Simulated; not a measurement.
## Single-point calculation, with input and output: SiH3O

System: SiH3O, multiplicity 2.
Method: UKS CAM-B3LYP-D4/def2-TZVPP.

The geometry comes from this level: PBE0-D4/def2-TZVP.

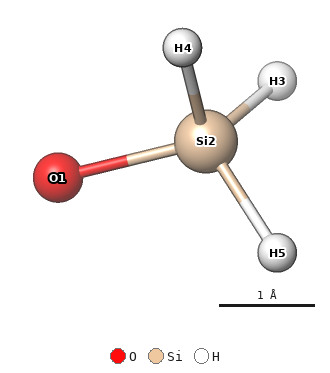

The structure (ball-and-stick view, seen at a tilt; atoms are numbered from 1 in the order of the input). Bond lengths as drawn: H–Si 1.49 Å and O–Si 1.66 Å.

## Summary

- outcome: converged
- total energy: −9972.6777 eV
- mean-field energy: −9972.6354 eV
- dispersion energy: −0.0423 eV
- ⟨S²⟩: 0.755
- SCF solution under orbital rotations: stable
- hardware: 4 threads of AMD EPYC, 180 GiB of memory available, shared host
- wall time: 6 s (CPU time 17 s)
- peak memory: 0.41 GiB

## Input
```yaml
crystal:
  periodic: [false, false, false]
  atoms:
    - {symbol: O, position_ang: [1.253915, 0.051879, 0.027170]}
    - {symbol: Si, position_ang: [0.218537, 0.859663, -0.983532]}
    - {symbol: H, position_ang: [-0.685164, 1.782993, -0.250588]}
    - {symbol: H, position_ang: [1.192517, 1.631637, -1.811579]}
    - {symbol: H, position_ang: [-0.573676, -0.061029, -1.838604]}
basis:
  gaussian: {orbitals: def2-TZVPP}
magnetization: {spin_polarized: true, initial_magnetization: 1}
hamiltonian: {xc: {name: CAM-B3LYP}, dispersion: d4}
```

Run as:
```bash
dft run in.yaml --threads 4 --pin off --events-out ev --progress --plain --max-ram 9574MiB
```

## Output
```
Functional definition: CAM-B3LYP
  name "CAM-B3LYP"
  cite "Yanai, Tew & Handy, Chem. Phys. Lett. 393, 51 (2004) doi:10.1016/j.cplett.2004.06.011"
  cite "Iikura, Tsuneda, Yanai & Hirao, J. Chem. Phys. 115, 3540 (2001) doi:10.1063/1.1383587"
  cite "Becke, Phys. Rev. A 38, 3098 (1988) doi:10.1103/PhysRevA.38.3098"
  cite "Lee, Yang & Parr, Phys. Rev. B 37, 785 (1988) doi:10.1103/PhysRevB.37.785"
  cite "Vosko, Wilk & Nusair, Can. J. Phys. 58, 1200 (1980) doi:10.1139/p80-159"
  parameter alpha = 0.19
  parameter beta = 0.46
  parameter omega = 0.33/bohr
  parameter ac = 0.81
  # Exact exchange under (alpha + beta erf(omega r))/r, Becke's under what is left of 1/r.
  exchange = (1 - alpha - beta)*b88_x + beta*b88_x_sr(omega) + alpha*exact_x + beta*exact_x_lr(omega)
  correlation = (1 - ac)*vwn5_c + ac*lyp_c
619 factors; their error is unknown
156 factors; integrals over basis functions are off by at most 1.7e-5 eV
mean field evaluation 1: about -9966.2453 eV, gradient 3.8e1 eV
mean field evaluation 2: about -9950.8930 eV, gradient 7.3e1 eV
mean field evaluation 4: about -9972.5379 eV, gradient 2.3e0 eV
mean field evaluation 8: about -9972.6241 eV, gradient 9.7e-2 eV
mean field evaluation 16: about -9972.6353 eV, gradient 3.2e-4 eV
mean field evaluation 32: about -9972.6353 eV, gradient 9.2e-6 eV
mean field -9972.63525220 eV, -366.4875858235 hartree, gradient 9.2e-6 eV, S^2 0.754585; 1 other end points of the search recorded, 0 dependent functions left out
reference -9972.63535402 eV, -366.4875895653 hartree; 13, 12 occupied and 102, 103 virtual orbitals, 619 factors
Total energy: -9972.67765667 eV, -366.4891441588 hartree
```
